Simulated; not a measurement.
# Bands of Sn along high-symmetry lines

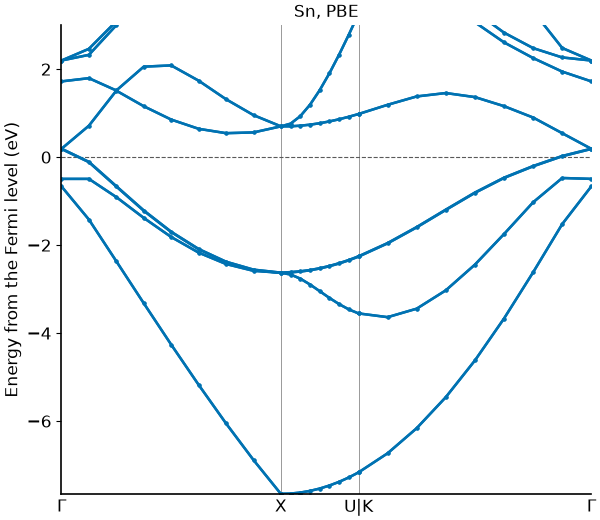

Sn (space group Fd3̄m, No. 227), a = 6.467 Å. These bands were taken from a PBE calculation with spin–orbit coupling by the program (a plane-wave cutoff of 600 eV and 18 × 18 × 18 k-points). Dots are the computed points. Zero is the Fermi level.

One band crosses the Fermi level on these lines, each for both spins, so there is no gap. It runs from −2.63 eV at X to 0.19 eV at Γ.

Run time: 24 s on 4 threads of AMD EPYC 9B14 (Zen 4), shared host (SCF and bands, PBE, spin-orbit, Sn, 2 atoms, k-mesh 18×18×18, cutoff 600 eV).
